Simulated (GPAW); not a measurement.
## HfS2 (P-3m1): how ε∞ follows the gap

The empty bands of HfS2 (P-3m1) are shifted up rigidly by Δ, and ε∞ along x is computed for each shift. x, y and z are the Cartesian axes of the input cell.

The structure is trigonal, space group P-3m1 (No. 164). Conventional cell: a = 3.640 Å, b = 3.640 Å, c = 6.056 Å, α = 90.00°, β = 90.00°, γ = 120.00°. Hf on site a is surrounded by 6 S at 2.54 Å. S on site d is surrounded by 3 Hf at 2.54 Å.

Method: GPAW 26.7.0, PBE, RPA, k-mesh 12×12×5, local fields up to 50 eV, Lorentzian half width 0.15 eV.

Launch of the response step: `OMP_NUM_THREADS=1 python df.py`. The series took 6.9 min in all, its band step included, on 1 thread of Arm Neoverse V1, on a shared host.

| Δ (eV) | ε∞ along x |
| --- | --- |
| 0.00 | 8.602 |
| 0.40 | 7.917 |
| 0.80 | 7.364 |
| 1.20 | ? |
| 1.60 | 6.517 |
| 2.00 | 6.185 |

With one effective transition at E₀ and fixed dipole strength, ε∞ − 1 = A/(E₀ + Δ), so 1/(ε∞ − 1) is linear in Δ.

Working, on the rows shown:

| x = Δ (eV) | y = 1/(ε∞ − 1) |
| --- | --- |
| 0 | 0.131544 |
| 0.4 | 0.144571 |
| 0.8 | 0.157134 |
| 1.6 | 0.181258 |
| 2 | 0.192864 |

Means: x̄ = 0.96, ȳ = 0.16147. Σ(x − x̄)(y − ȳ) = 0.0842, Σ(x − x̄)² = 2.752. Slope = 0.0842 / 2.752 = 0.0306; intercept = ȳ − slope · x̄ = 0.1321. Turned back into ε∞ along x, the line misses the rows shown by at most 0.032.

Predict the last column of the withheld row from the fit.

At x = 1.2 the line gives y = 0.16882, that is 6.924. The run gave 6.905, so the interpolation is off by 0.019, 0.8 % of the range in the table.

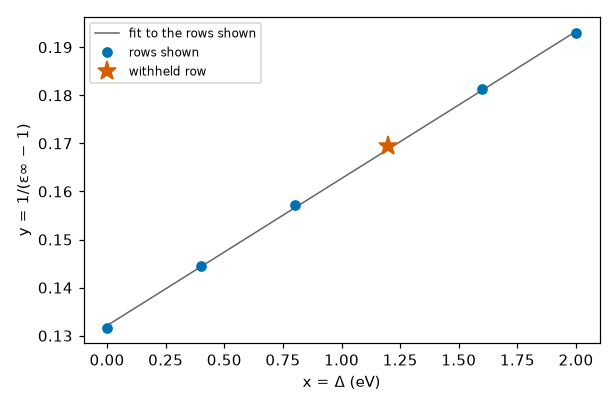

Refitted with all rows, the slope is 0.03063 and the intercept 0.13215. These give E₀ = intercept/slope = 4.3 eV, far above the least direct gap of 1.92 eV: most of the screening comes from transitions well over the edge. Over the first step ε∞ falls by 20 % per eV. Excitons are left out; PBE gaps are as a rule too small. The values come from a sum over the points of one k-mesh and carry its error, which grows as the direct gap shrinks. This version of GPAW has incomplete matrix elements in the optical limit, which can lower ε − 1 by up to a tenth where first-row anions or d states rule. Spin-orbit coupling is left out.
